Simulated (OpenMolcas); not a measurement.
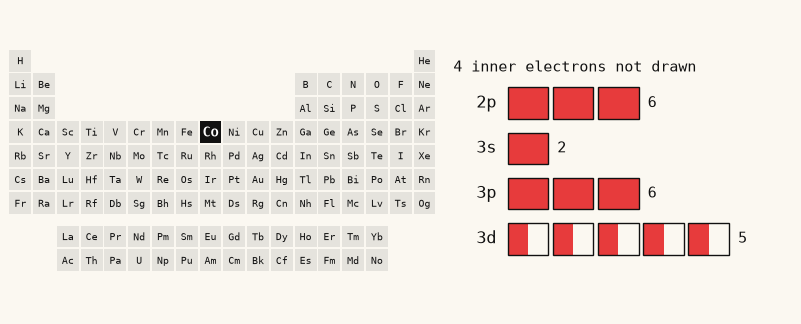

Left, the place of cobalt in the periodic table; right, the outer shells of the leading configuration of the lowest level: a box for each of the 2l + 1 orbitals, shaded by the share of the shell that is filled, with the electron count at the right.

# Co⁴⁺: multiconfigurational calculation (part 1 of 2)

System: Co⁴⁺, among 6 point charges of −0.5 e at 1.92 Å, octahedron (Oh), whose field is part of the energies.
Method: state-averaged CASSCF, active space 5 electrons in the shell 3d, basis ANO-RCC-VTZP, DKH2 scalar Hamiltonian, spin-orbit coupling by RASSI with atomic mean-field integrals (OpenMolcas).

The input:
```
&GATEWAY
Coord
1

Co 0.0 0.0 0.0
Basis=ANO-RCC-VTZP
Group=XYZ
NoMove
AngMom=0.0 0.0 0.0
AMFI
XField
3 Angstrom 0
1.920000 0.000000 0.000000 -0.500000
0.000000 1.920000 0.000000 -0.500000
0.000000 0.000000 1.920000 -0.500000
&SEWARD
&RASSCF
FileOrb=start.orb
Symmetry=1
Spin=6
nActEl=5 0 0
Inactive=3 6
Ras2=5 0
CIRoot=1 1 1
SDav=1
CIMx=300
Iter=120 100
PrWF=0.3
OrbListing=Nothing
MaxOrb=0
>>> COPY $Project.JobIph JOB001
&RASSCF
FileOrb=start.orb
Symmetry=1
Spin=4
nActEl=5 0 0
Inactive=3 6
Ras2=5 0
CIRoot=24 24 1
SDav=24
CIMx=300
Iter=120 100
PrWF=0.3
OrbListing=Nothing
MaxOrb=0
>>> COPY $Project.JobIph JOB002
&RASSCF
FileOrb=start.orb
Symmetry=1
Spin=2
nActEl=5 0 0
Inactive=3 6
Ras2=5 0
CIRoot=75 75 1
SDav=75
CIMx=300
Iter=120 100
PrWF=0.3
OrbListing=Nothing
MaxOrb=0
>>> COPY $Project.JobIph JOB003
&RASSI
NrOfJobIphs=3 1 24 75
1
1 2 3 4 5 6 7 8 9 10 11 12 13 14 15 16 17 18 19 20 21 22 23 24
1 2 3 4 5 6 7 8 9 10 11 12 13 14 15 16 17 18 19 20 21 22 23 24 25 26 27
28 29 30 31 32 33 34 35 36 37 38 39 40 41 42 43 44 45 46 47 48 49 50 51
52 53 54 55 56 57 58 59 60 61 62 63 64 65 66 67 68 69 70 71 72 73 74 75
IphNames
JOB001
JOB002
JOB003
EJob
SpinOrbit
DIPRint=1.0
SOCoupling=1000.0
Subsets=2
Property=9
'ANGMOM' 1 'ANGMOM' 2 'ANGMOM' 3 'MLTPL  1' 1 'MLTPL  1' 2 'MLTPL  1' 3
'AMFI' 1 'AMFI' 2 'AMFI' 3
SOProperty=3
'ANGMOM' 1 'ANGMOM' 2 'ANGMOM' 3
```

The file start.orb holds starting orbitals from an earlier step. A driver script formed the levels outside the program, from RASSI's spin-orbit matrix and the active-space energies, averaged over the components of each term or state.

Hardware: 1 thread of Intel Xeon (Sapphire Rapids), 16 GiB of memory available, shared host.

Command:
```bash
OMP_NUM_THREADS=1 MOLCAS_MEM=1689 MOLCAS_PROJECT=a pymolcas a.inp > a.log  # once for each step of the input, in one work folder
```

Output (extracts):
```
--- SEWARD ---
Basis set label: CO.ANO-RCC...6S5P3D2F1G.

      Electronic valence basis set:
      ------------------
      Associated Effective Charge  27.000000 au
      Associated Actual Charge     27.000000 au
      Nuclear Model: Point charge

      Shell  nPrim  nBasis  Cartesian Spherical Contaminant
         s      21       6        X
         p      15       5        X
         d      10       3                 X
         f       6       2                 X
         g       4       1                 X
                  Relativistic Douglas-Kroll-Hess integrals:
                    - DKH order of Hamiltonian: 2
                    - DKH order of Properties : 0
                  Atomic mean-field integrals
--- RASSCF ---
Wave function specifications:
      -----------------------------

      Number of closed shell electrons          18
      Number of electrons in active shells       5
      Max number of holes in RAS1 space          0
      Max nr of electrons in RAS3 space          0
      Number of inactive orbitals                9
      Number of active orbitals                  5
      Number of secondary orbitals              45
      Spin quantum number                      2.5
      State symmetry                             1
Orbital specifications:
      -----------------------

      Symmetry species                           1   2
                                                ag  au
      Frozen orbitals                            0   0
      Inactive orbitals                          3   6
      Active orbitals                            5   0
      RAS1 orbitals                              0   0
      RAS2 orbitals                              5   0
      RAS3 orbitals                              0   0
      Secondary orbitals                        22  23
      Deleted orbitals                           0   0
      Number of basis functions                 30  29
      Number of CSFs                             1
      Number of root(s) required                 1
      Iter CI   SX   CI       RASSCF       Energy    max ROT     max BLB   max BLB  Level Ln srch  Step   QN
          iter iter root      energy       change     param      element    value   shift minimum  type update
 Nr of preliminary CI iterations:   1
      Total energies have been shifted. Add                -1000.00 au
        1   1    8    1  -390.57196958    0.00E+00  -2.17E-01*   6  12 2 -7.19E-01*  0.00   0.00    SX    NO
        2   1    8    1  -391.30930475   -7.37E-01* -2.57E-02    4  10 2  3.41E-01*  0.00   0.00    SX    NO
        3   1    8    1  -391.34169371   -3.24E-02*  2.61E-02    6  12 2 -7.21E-02*  0.00   0.00    SX    NO
        4   1    7    1  -391.34663090   -4.94E-03*  1.31E-02    6  12 2  5.13E-02*  0.00   0.00    SX    NO
        5   1    7    1  -391.34791002   -1.28E-03* -4.73E-03    4  10 2 -2.60E-02*  0.00   0.65    QN   YES
        6   1    6    1  -391.34845968   -5.50E-04* -1.49E-04    6  12 2 -5.05E-04*  0.00   1.03    QN   YES
        7   1    5    1  -391.34846020   -5.19E-07* -1.52E-05    5  11 2  3.22E-05   0.00   0.99    QN   YES
        8   1    4    1  -391.34846020   -2.09E-09   3.34E-06    7  20 1 -6.56E-06   0.00   0.82    QN   YES
      Convergence after  8 iterations
        9   1    4    1  -391.34846020   -1.42E-10   3.34E-06    5  11 2  4.56E-07   0.00   0.82    QN   YES
      Natural orbitals and occupation numbers for root  1
      sym 1:   1.000000   1.000000   1.000000   1.000000   1.000000
::    RASSCF root number  1 Total energy:  -1391.34846020
--- RASSCF ---
Wave function specifications:
      -----------------------------

      Number of closed shell electrons          18
      Number of electrons in active shells       5
      Max number of holes in RAS1 space          0
      Max nr of electrons in RAS3 space          0
      Number of inactive orbitals                9
      Number of active orbitals                  5
      Number of secondary orbitals              45
      Spin quantum number                      1.5
      State symmetry                             1
Orbital specifications:
      -----------------------

      Symmetry species                           1   2
                                                ag  au
      Frozen orbitals                            0   0
      Inactive orbitals                          3   6
      Active orbitals                            5   0
      RAS1 orbitals                              0   0
      RAS2 orbitals                              5   0
      RAS3 orbitals                              0   0
      Secondary orbitals                        22  23
      Deleted orbitals                           0   0
      Number of basis functions                 30  29
      Number of CSFs                            24
      Number of root(s) required                24
      Iter CI   SX   CI       RASSCF       Energy    max ROT     max BLB   max BLB  Level Ln srch  Step   QN
          iter iter root      energy       change     param      element    value   shift minimum  type update
 Nr of preliminary CI iterations:   1
      Total energies have been shifted. Add                -1000.00 au
        1   1    6    0  -391.10175589    0.00E+00  -1.33E-02    6  14 1 -2.59E-02*  0.00   0.00    SX    NO
        2   1    7    0  -391.10299168   -1.24E-03*  4.77E-03    4  10 2 -2.23E-02*  0.00   0.00    SX    NO
        3   1    7    0  -391.10318524   -1.94E-04*  2.88E-03    4  10 2  9.60E-03*  0.00   0.00    SX    NO
        4   1    7    0  -391.10323994   -5.47E-05* -1.54E-03    4  10 2 -5.53E-03*  0.00   0.00    SX    NO
        5   1    7    0  -391.10325630   -1.64E-05* -5.44E-04    4  10 2  2.99E-03*  0.00   0.65    QN   YES
        6   1    4    0  -391.10326321   -6.92E-06*  1.13E-06    4  10 2  4.44E-06   0.00   1.00    QN   YES
        7   1    2    0  -391.10326321   -2.82E-11  -2.77E-08    4   7 2  1.69E-07   0.00   1.01    QN   YES
      Convergence after  7 iterations
        8   1    2    0  -391.10326321    2.27E-12  -2.77E-08    4  13 2 -4.25E-08   0.00   1.01    QN   YES
      Natural orbitals and occupation numbers for root  1
      sym 1:   1.165728   1.001883   0.995897   0.834096   1.002397
      Natural orbitals and occupation numbers for root  2
      sym 1:   0.975315   1.004918   0.852245   1.022211   1.145311
      Natural orbitals and occupation numbers for root  3
      sym 1:   1.004324   1.143680   0.853969   1.024535   0.973491
::    RASSCF root number  1 Total energy:  -1391.15498260
::    RASSCF root number  2 Total energy:  -1391.15498260
::    RASSCF root number  3 Total energy:  -1391.15498260
::    RASSCF root number  4 Total energy:  -1391.15494715
::    RASSCF root number  5 Total energy:  -1391.15494715
::    RASSCF root number  6 Total energy:  -1391.15494715
::    RASSCF root number  7 Total energy:  -1391.15478798
::    RASSCF root number  8 Total energy:  -1391.15478798
::    RASSCF root number  9 Total energy:  -1391.15465568
::    RASSCF root number 10 Total energy:  -1391.12451182
::    RASSCF root number 11 Total energy:  -1391.12451182
::    RASSCF root number 12 Total energy:  -1391.12451182
::    RASSCF root number 13 Total energy:  -1391.10814189
::    RASSCF root number 14 Total energy:  -1391.10814189
::    RASSCF root number 15 Total energy:  -1391.10814189
::    RASSCF root number 16 Total energy:  -1391.10782525
::    RASSCF root number 17 Total energy:  -1391.10782525
::    RASSCF root number 18 Total energy:  -1391.02470475
::    RASSCF root number 19 Total energy:  -1391.02470475
::    RASSCF root number 20 Total energy:  -1391.02470475
::    RASSCF root number 21 Total energy:  -1391.02423702
::    RASSCF root number 22 Total energy:  -1391.02423702
::    RASSCF root number 23 Total energy:  -1391.02423702
::    RASSCF root number 24 Total energy:  -1391.02385929
--- RASSCF ---
Wave function specifications:
      -----------------------------

      Number of closed shell electrons          18
      Number of electrons in active shells       5
      Max number of holes in RAS1 space          0
      Max nr of electrons in RAS3 space          0
      Number of inactive orbitals                9
      Number of active orbitals                  5
      Number of secondary orbitals              45
      Spin quantum number                      0.5
      State symmetry                             1
Orbital specifications:
      -----------------------

      Symmetry species                           1   2
                                                ag  au
      Frozen orbitals                            0   0
      Inactive orbitals                          3   6
      Active orbitals                            5   0
      RAS1 orbitals                              0   0
      RAS2 orbitals                              5   0
      RAS3 orbitals                              0   0
      Secondary orbitals                        22  23
      Deleted orbitals                           0   0
      Number of basis functions                 30  29
      Number of CSFs                            75
      Number of root(s) required                75
      Iter CI   SX   CI       RASSCF       Energy    max ROT     max BLB   max BLB  Level Ln srch  Step   QN
          iter iter root      energy       change     param      element    value   shift minimum  type update
 Nr of preliminary CI iterations:   1
      Total energies have been shifted. Add                -1000.00 au
        1   1    6    0  -390.95705197    0.00E+00  -7.98E-03    6  14 1 -1.57E-02*  0.00   0.00    SX    NO
        2   1    7    0  -390.95749992   -4.48E-04* -2.85E-03    4  10 2 -1.35E-02*  0.00   0.00    SX    NO
        3   1    7    0  -390.95756975   -6.98E-05* -1.73E-03    4  10 2  5.79E-03*  0.00   0.00    SX    NO
        4   1    7    0  -390.95758963   -1.99E-05*  9.23E-04    4  10 2 -3.35E-03*  0.00   0.00    SX    NO
        5   1    6    0  -390.95759557   -5.95E-06*  3.27E-04    4  10 2  1.81E-03*  0.00   0.65    QN   YES
        6   1    3    0  -390.95759811   -2.53E-06* -5.37E-07    5  13 1 -1.47E-06   0.00   1.00    QN   YES
        7   1    2    0  -390.95759811   -4.32E-12   2.59E-08    4  10 2 -1.49E-07   0.00   1.06    QN   YES
      Convergence after  7 iterations
        8   1    2    0  -390.95759811    2.27E-13   2.59E-08    4  13 2 -4.00E-08   0.00   1.06    QN   YES
      Natural orbitals and occupation numbers for root  1
      sym 1:   1.065288   1.026196   0.916718   1.070159   0.921640
      Natural orbitals and occupation numbers for root  2
      sym 1:   1.065659   1.070379   0.916706   1.025670   0.921587
      Natural orbitals and occupation numbers for root  3
      sym 1:   1.031035   1.064689   0.921983   1.065331   0.916961
::    RASSCF root number  1 Total energy:  -1391.07287658
::    RASSCF root number  2 Total energy:  -1391.07287658
::    RASSCF root number  3 Total energy:  -1391.07287658
::    RASSCF root number  4 Total energy:  -1391.07286940
::    RASSCF root number  5 Total energy:  -1391.07280196
::    RASSCF root number  6 Total energy:  -1391.07280196
::    RASSCF root number  7 Total energy:  -1391.07280196
::    RASSCF root number  8 Total energy:  -1391.07278670
::    RASSCF root number  9 Total energy:  -1391.07278670
::    RASSCF root number 10 Total energy:  -1391.07271229
::    RASSCF root number 11 Total energy:  -1391.07271229
::    RASSCF root number 12 Total energy:  -1391.07271229
::    RASSCF root number 13 Total energy:  -1391.07255285
::    RASSCF root number 14 Total energy:  -1391.03629447
::    RASSCF root number 15 Total energy:  -1391.03629447
::    RASSCF root number 16 Total energy:  -1391.03629447
::    RASSCF root number 17 Total energy:  -1391.03533000
::    RASSCF root number 18 Total energy:  -1391.03533000
::    RASSCF root number 19 Total energy:  -1391.02957432
::    RASSCF root number 20 Total energy:  -1391.02953940
::    RASSCF root number 21 Total energy:  -1391.02953940
::    RASSCF root number 22 Total energy:  -1391.02953940
::    RASSCF root number 23 Total energy:  -1391.02866182
::    RASSCF root number 24 Total energy:  -1391.02866182
::    RASSCF root number 25 Total energy:  -1391.02866182
::    RASSCF root number 26 Total energy:  -1391.00985042
::    RASSCF root number 27 Total energy:  -1391.00985042
::    RASSCF root number 28 Total energy:  -1391.00985042
::    RASSCF root number 29 Total energy:  -1391.00972554
::    RASSCF root number 30 Total energy:  -1391.00972554
```

(Continued in part 2.) Outcome of the run: converged.

The OpenMolcas run behind this took 26 s of wall time on one thread of Intel Xeon Platinum 8488C (Sapphire Rapids). The machine was shared with other jobs, which can slow a run.
